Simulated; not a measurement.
Single-point calculation, with input and output: NiW2B2

System: NiW2B2 (15 atoms in the cell).
Method: DFT PBE, scalar-relativistic, plane waves, PAW, no spin polarisation.

The structure derives from a Materials Project entry. It belongs to a series of runs on one base structure; here: the relaxed cell repeated 3 times. Figures and captions count atoms from 1; the log counts them from 0 in places.

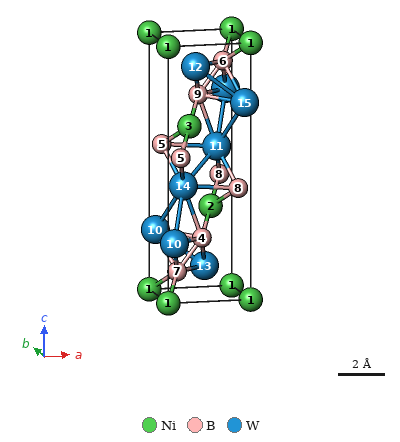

The structure (ball-and-stick view of the cell of the calculation, seen slightly off an axis; atoms are numbered from 1 in the order of the input). An atom can appear more than once, as a periodic image.

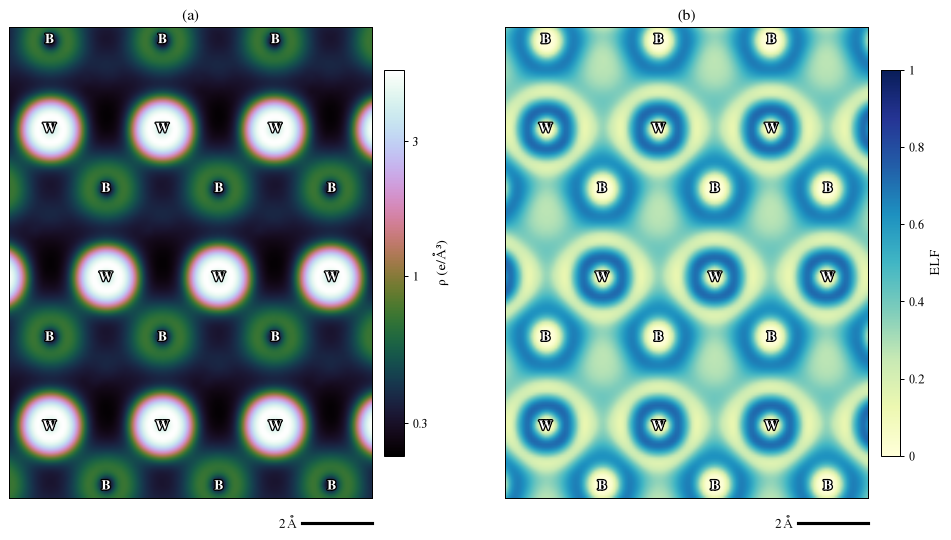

(a) valence electron density; (b) ELF on the (101) plane of the calculation cell. B–W (2.33 Å): ρ at the midpoint is about 0.5 e/Å³; the ELF is about 0.25 at the midpoint. B–W (2.53 Å): the density is about 0.37 e/Å³ at the midpoint; the ELF is about 0.25 at the midpoint. Away from the nuclei the density in this plane falls to 0.24 e/Å³ at its lowest. The strong features right at W lie inside the PAW spheres (semicore, d or f shells) and say nothing about bonding. Core electrons are frozen (PAW), so the fields are smoothed inside the atomic spheres.

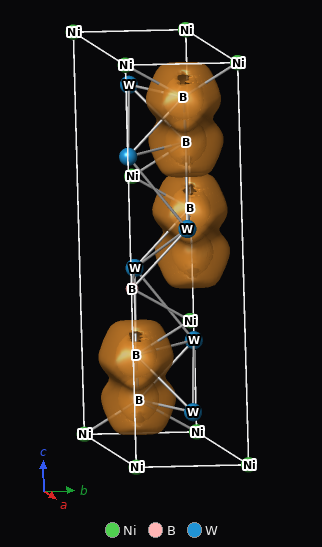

Isosurface of the ELF at 0.55 (orange), seen slightly off an axis. Core shells and regions of very low density are left out. Sticks mark near contacts. The outline is the calculation cell. Profiles from the grid: B–B (1.85 Å): the ELF peaks at about 0.75 between the atoms (a covalent bond). Ni–B (2.10 Å): the ELF is about 0.35 at the midpoint.

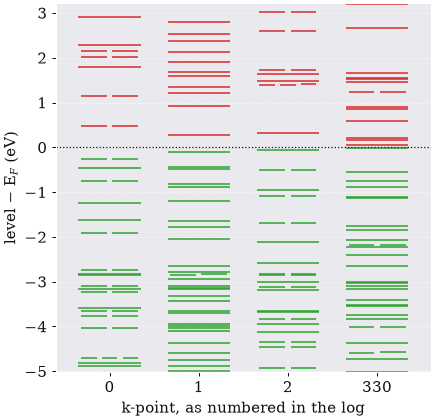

Kohn–Sham levels near the Fermi level (dotted) at the few k-points that the log prints; levels within 0.02 eV of each other stand side by side. The system is metallic on the full mesh.

These pictures come from the run below.

## Input
```yaml
crystal:
  lattice:
    - [-1.602392585, 2.2872516431, -3.552485342]
    - [-3.2047851701, 0.0, 0.0]
    - [0.0, 9.1490065725, 7.1049706839]
  atoms:
    - { symbol: Ni, position: [0.0, 0.0, 0.0] }
    - { symbol: Ni, position: [0.6666666667, 0.6666666667, 0.3333333333] }
    - { symbol: Ni, position: [0.3333333333, 0.3333333333, 0.6666666667] }
    - { symbol: B, position: [0.4682815994, 0.2658592003, 0.2341407997] }
    - { symbol: B, position: [0.134948266, 0.932525867, 0.567474133] }
    - { symbol: B, position: [0.8016149327, 0.5991925337, 0.9008074663] }
    - { symbol: B, position: [0.1983850673, 0.4008074663, 0.0991925337] }
    - { symbol: B, position: [0.865051734, 0.067474133, 0.432525867] }
    - { symbol: B, position: [0.5317184006, 0.7341407997, 0.7658592003] }
    - { symbol: W, position: [0.0662677685, 0.9668661158, 0.2334330579] }
    - { symbol: W, position: [0.7329344351, 0.6335327824, 0.5667663912] }
    - { symbol: W, position: [0.3996011018, 0.3001994491, 0.9000997246] }
    - { symbol: W, position: [0.6003988982, 0.6998005509, 0.0999002754] }
    - { symbol: W, position: [0.2670655649, 0.3664672176, 0.4332336088] }
    - { symbol: W, position: [0.9337322315, 0.0331338842, 0.7665669421] }
basis:
  ecutwfc: 420
kpoints:
  mp_grid: { grid: [11, 15, 4] }
hamiltonian:
  xc: pbe
scf:
  occupations: { method: gaussian, width: 0.15 }
output:
  forces: true
  stress: true
  eigenvalues: true
  write_density: true
  write_potential: true
  elf: true
  volumetric_format: npy
```

Launched with:
```bash
dft run input.yaml --threads 2 --pin off --max-ram 5120MiB --backend cpu --events-out ev --progress --plain --runs-dir out
```

## Log
```
Warning: crystal.symmetry: narrowed to the stabiliser of the k-point mesh — unitary ops 12 → 6; excluded 6 operations that carry a point of the 11×15×4 mesh (shift [0, 0, 0]) off the mesh (the run samples exactly the mesh kpoints.mp_grid names, as under crystal.symmetry.detect: false, and its converged state has the mesh's symmetry, not the crystal's; ε∞, the Born charges and the force constants of a linear response (`dielectric:` by the response, `phonons.method: dfpt`) are averaged over those of the crystal's operations that the state keeps within a tolerance, where `mesh_tensors`, `unaveraged_element` or `gamma_mean_max_change_ev_ang2` stands beside them; a row that `dielectric.field_direction` solves alone is averaged likewise, with nothing beside; a Γ-centred mesh of equal divisions is mapped onto itself by every operation and keeps the whole group, as does a half-shifted one under kpoints.further_shifts: images)
Engine: dft, x86_64-unknown-linux-gnu
Pseudopotentials: kind: paw
Pseudopotential: Ni, paw, valence charge 18, recommended cutoff 420 eV (normal), Ni.paw
Pseudopotential: B, paw, valence charge 3, recommended cutoff 420 eV (normal), B.paw
Pseudopotential: W, paw, valence charge 14, recommended cutoff 420 eV (normal), W.paw
Functional definition: PBE
  parameter kappa = 0.804
  parameter beta = 0.06672455060314922
  exchange = pbe_x(kappa = kappa, mu = beta*pi^2/3)
  correlation = pbe_c(beta = beta)
Crystal: 15 atoms, lattice volume = 156.242 Å³
Basis set: ecut = 420 eV, 3081 PW (Γ), exchange–correlation on 64×48×160 points (8 copies of the dense FFT grid, shifted against one another)
Bands: 94, of which v1, the nominal top of the filled ones, is band 78 counted from 1 (77 counted from 0)
Symmetry: 6 space group operations
k-points: 331 of 660
Non-local potential: Ni, projectors of the file, l = 0: 3, l = 1: 2, l = 2: 3, l = 3: 1
Non-local potential: B, projectors of the file, l = 0: 2, l = 1: 2, l = 2: 1
Non-local potential: W, projectors of the file, l = 0: 3, l = 1: 2, l = 2: 2, l = 3: 1
PAW form: soft (Blöchl's): semilocal exchange-correlation on the pseudo side does not see the compensation charge
PAW one-centre angular grid: Ni, 590 points (default); XC on 64 Gauss nodes
PAW one-centre angular grid: B, 110 points (default); XC on 64 Gauss nodes
PAW one-centre angular grid: W, 590 points (default); XC on 64 Gauss nodes
Initial density: superposition of atomic densities (neutral atoms: chi_scale 0, normalization atom), corrected by the library's trained network
Initial wavefunctions: pseudopotential atomic-orbital guess
Functional: x = pbe(κ = 0.804, μ = 0.2195149727645171), c = pbe(β = 0.06672455060314922)
SCF iter   1: F=—  HF=-80770.255899 eV  |F-HF|=—  |Δ(HF+E_count)|=         —  Δρ=3.44e-3  dr2=7.10e-3  ethr=1.77e-3  ⟨swp⟩=5.3  Hψ=109389  notcnv=0
preconditioner: auto → Kerker (q_TF=auto, 2.728 Å⁻¹)  [metal: Δε(μ)=0.002 eV  Ē_g=6.694 eV  σ=0.150 eV  W_gap=0.01  n_scr=54 (ndim 8)  ℏωp=27.2 eV  f_vac=0.000  D(μ)=4.74/eV (n_scr^D=38)]
SCF iter   2: F=—  HF=-80770.256437 eV  |F-HF|=—  |Δ(HF+E_count)|=   5.39e-4  Δρ=1.81e-3  dr2=2.20e-3  ethr=4.55e-6  ⟨swp⟩=2.0  Hψ=61170  notcnv=0
SCF iter   3: F=—  HF=-80770.256663 eV  |F-HF|=—  |Δ(HF+E_count)|=   2.26e-4  Δρ=5.96e-4  dr2=3.29e-4  ethr=1.41e-6  ⟨swp⟩=2.0  Hψ=42458  notcnv=0
SCF iter   4: F=—  HF=-80770.256630 eV  |F-HF|=—  |Δ(HF+E_count)|=   3.34e-5  Δρ=1.15e-4  dr2=1.49e-5  ethr=2.11e-7  ⟨swp⟩=2.0  Hψ=36446  notcnv=0
SCF iter   5: F=—  HF=-80770.256570 eV  |F-HF|=—  |Δ(HF+E_count)|=   5.95e-5  Δρ=4.03e-5  dr2=2.25e-6  ethr=9.58e-9  ⟨swp⟩=2.0  Hψ=46147  notcnv=0
SCF iter   6: F=-80770.256570 eV  HF=-80770.256570 eV  |F-HF|=7.84e-8  |Δ(HF+E_count)|=   4.66e-7  Δρ=7.63e-6  dr2=6.15e-8  ethr=6.41e-11  ⟨swp⟩=11.4  Hψ=239351  notcnv=0
SCF 1 converged in 6 iterations: F = -80770.256570 eV  dr2 = 6.15e-8
  greatest PAW one-centre occupation: 1.000 electrons in one spin orbital (limit 2), on the Ni atom at site 2 (counted from 0), in its partial waves of l = 1
SCF converged after 6 iterations
Free energy (F): -80770.256570 eV
Harris-Foulkes:  -80770.256570 eV  (|F-HF|=7.84e-8)
Internal energy: -80770.203027 eV  (E = F + TS)
E sigma→0 (E₀):  -80770.229798 eV
Entropy (-TS):   -0.053543 eV (-3.570 meV/atom)
Fermi energy:    20.960313 eV
--- Per-component energies (eV) ---
  E_band       = -1165.997107
  E_kinetic    = 3855.142673
  E_local      = -15905.972229  (includes V_loc(G=0)·N_el)
  E_nonlocal   = 1961.410449
  E_hartree    = 6628.766573
  E_xc         = -2060.662039
  E_vxc        = -2005.679550  (∫ρ·V_xc dr)
  E_paw        = -56727.618259  (= ΣΔE_a)
  E_vpaw       = -2328.403324  (= ΣTr[D̂ρ^β])
  E_aug_tail   = 0.001057  (compensation charges beyond the density's cutoff)
  E_ewald      = -18521.271254
  E_smearing   = -0.053543  (= −TS)
  E_closure    = 0.000000  (closes the sum)
  Σ components = -80770.256570   (vs F -80770.256570, Δ=0.00e0)
--- Forces (eV/Å), atoms counted from 1 ---
  atom   1  Ni     0.00000000     0.00000000     0.00000000
  atom   2  Ni     0.00000000     0.00000000     0.00000000
  atom   3  Ni     0.00000000     0.00000000     0.00000000
  atom   4  B      0.00124000     0.00281901     0.00111164
  atom   5  B      0.00124000     0.00281901     0.00111164
  atom   6  B      0.00124000     0.00281901     0.00111164
  atom   7  B     -0.00124000    -0.00281901    -0.00111164
  atom   8  B     -0.00124000    -0.00281901    -0.00111164
  atom   9  B     -0.00124000    -0.00281901    -0.00111164
  atom  10  W     -0.00001519     0.00118534     0.01030893
  atom  11  W     -0.00001519     0.00118534     0.01030893
  atom  12  W     -0.00001519     0.00118534     0.01030893
  atom  13  W      0.00001519    -0.00118534    -0.01030893
  atom  14  W      0.00001519    -0.00118534    -0.01030893
  atom  15  W      0.00001519    -0.00118534    -0.01030893
  max |Σ_I F_I| component: 4.34e-19 eV/Å
--- Stress (GPa, compression-positive) ---
        0.044629       0.004477       0.005941
        0.004477       0.011251       0.002269
        0.005941       0.002269       0.028691
  P = ⅓ Tr σ = 0.0282 GPa (0.282 kbar)
--- Band table (eV; the first three rows and the last of 331) ---
  k-point 0: bands = ["-82.9689", "-82.9689", "-82.9688", "-53.4449", "-53.4262", "-53.4262", "-53.3818", "-53.3818", "-53.3628", "-43.4976", "-43.4974", "-43.4974", "-43.3726", "-43.3726", "-43.3726", "-43.2458", "-43.2457", "-43.2457", "-17.9494", "-17.9464", "-17.9464", "-17.8938", "-17.8218", "-17.8218", "-17.6969", "-17.6453", "-17.6453", "-17.6063", "-17.5732", "-17.5732", "-17.5285", "-17.5285", "-17.4743", "-17.4472", "-17.4472", "-17.3234", "7.9317", "9.0286", "9.0286", "11.7680", "11.7680", "13.3878", "14.1669", "14.1669", "14.6613", "15.1197", "15.9367", "15.9367", "16.0845", "16.1350", "16.2650", "16.2650", "16.2675", "16.9209", "16.9209", "17.1990", "17.1990", "17.3087", "17.3087", "17.3811", "17.7232", "17.7232", "17.7913", "17.8663", "17.8663", "18.1042", "18.1253", "18.2296", "18.2296", "19.0578", "19.0578", "19.3344", "19.7120", "20.2135", "20.2135", "20.4941", "20.7017", "20.7017", "21.4300", "21.4300", "22.1103", "22.1103", "22.7550", "22.9809", "22.9809", "23.1175", "23.1175", "23.2465", "23.8694", "24.4508", "24.7130", "24.7130", "25.3739", "25.3739"]
  k-point 1: bands = ["-82.9689", "-82.9689", "-82.9688", "-53.4436", "-53.4338", "-53.4182", "-53.3898", "-53.3741", "-53.3641", "-43.4975", "-43.4974", "-43.4973", "-43.3726", "-43.3726", "-43.3726", "-43.2458", "-43.2457", "-43.2456", "-17.9554", "-17.9421", "-17.9344", "-17.8969", "-17.8674", "-17.7768", "-17.6933", "-17.6665", "-17.6223", "-17.6022", "-17.5804", "-17.5768", "-17.5522", "-17.5065", "-17.4833", "-17.4781", "-17.4012", "-17.3330", "8.0083", "8.5845", "9.4836", "11.3116", "12.2557", "13.1704", "13.9528", "14.4475", "14.8165", "15.0903", "15.8610", "15.9108", "15.9759", "16.0853", "16.2124", "16.3754", "16.6026", "16.8490", "16.9300", "16.9822", "17.0205", "17.2512", "17.3034", "17.5385", "17.6435", "17.8047", "17.8269", "17.8603", "18.0193", "18.1122", "18.1299", "18.1738", "18.3157", "18.9141", "19.1914", "19.3221", "19.7563", "20.0637", "20.1398", "20.4784", "20.5212", "20.8669", "21.2405", "21.8935", "22.1832", "22.3132", "22.5548", "22.6497", "22.8577", "23.0806", "23.3433", "23.4897", "23.7633", "24.3290", "24.3917", "25.0787", "25.2402", "25.3805"]
  k-point 2: bands = ["-82.9689", "-82.9689", "-82.9689", "-53.4398", "-53.4398", "-53.4137", "-53.3943", "-53.3680", "-53.3680", "-43.4975", "-43.4975", "-43.4973", "-43.3726", "-43.3726", "-43.3726", "-43.2458", "-43.2458", "-43.2456", "-17.9587", "-17.9289", "-17.9289", "-17.8968", "-17.8968", "-17.7553", "-17.6830", "-17.6830", "-17.6080", "-17.5921", "-17.5921", "-17.5842", "-17.5667", "-17.4956", "-17.4891", "-17.4891", "-17.3603", "-17.3603", "8.2321", "8.2321", "9.7228", "11.0764", "12.7358", "12.7358", "13.8729", "14.7159", "14.7159", "15.4105", "15.4105", "15.9017", "16.0254", "16.0254", "16.5053", "16.5053", "16.6072", "16.6072", "16.8321", "17.0069", "17.1287", "17.1287", "17.2801", "17.3155", "17.7758", "17.8336", "17.8336", "17.9639", "18.1104", "18.1104", "18.1356", "18.1356", "18.3846", "18.8378", "19.2793", "19.2793", "19.8825", "19.8825", "20.0044", "20.4610", "20.4610", "20.9085", "21.2707", "22.3465", "22.3465", "22.3641", "22.4334", "22.5896", "22.6899", "22.6899", "23.5605", "23.5605", "23.9802", "23.9802", "24.2629", "25.1882", "25.3113", "25.3113"]
  k-point 330: bands = ["-82.9688", "-82.9688", "-82.9688", "-53.4239", "-53.4211", "-53.4138", "-53.3935", "-53.3863", "-53.3834", "-43.4976", "-43.4975", "-43.4973", "-43.3729", "-43.3729", "-43.3729", "-43.2456", "-43.2454", "-43.2452", "-17.9946", "-17.9930", "-17.9645", "-17.9317", "-17.8502", "-17.7673", "-17.7353", "-17.6945", "-17.6637", "-17.5968", "-17.5804", "-17.5621", "-17.5548", "-17.4911", "-17.4515", "-17.4505", "-17.3525", "-17.3013", "9.7740", "9.7856", "10.0664", "11.2074", "11.9991", "12.5353", "12.7682", "13.2695", "13.8497", "15.4665", "15.8024", "15.8335", "15.9494", "16.2276", "16.3682", "16.3833", "16.5877", "16.9411", "16.9442", "17.1221", "17.2182", "17.4132", "17.4416", "17.5455", "17.7992", "17.8686", "17.9225", "17.9599", "18.3159", "18.5494", "18.7347", "18.7734", "18.7857", "18.8922", "19.1059", "19.2093", "19.8328", "19.8588", "20.0724", "20.1997", "20.4144", "20.9463", "21.0078", "21.1327", "21.1591", "21.5409", "21.8247", "21.8615", "22.1985", "22.2068", "22.4182", "22.4755", "22.5167", "22.6267", "23.6275", "24.1576", "24.2028", "24.2259"]
```

## Key numbers

```tsv
quantity	value
outcome	converged
space group (tolerance 0.01 Å)	Immm (71)
electrons treated	156
free energy	−80770.2566 eV
Fermi energy	20.960 eV
gap on the k-point mesh	none (metallic)
pressure	0.03 GPa
largest force (length of the vector)	0.010 eV/Å
hardware	2 threads of AMD EPYC (Zen 3), 24 GiB of memory available, shared host
wall time	2.6 min (CPU time 5.2 min)
peak memory	2.9 GiB
```

## Remarks

The program warns: the k-point mesh lowers the symmetry that the run can use. The run has no spin polarisation, so a magnetic state may lie lower. Spin–orbit coupling is left out, which matters for W.
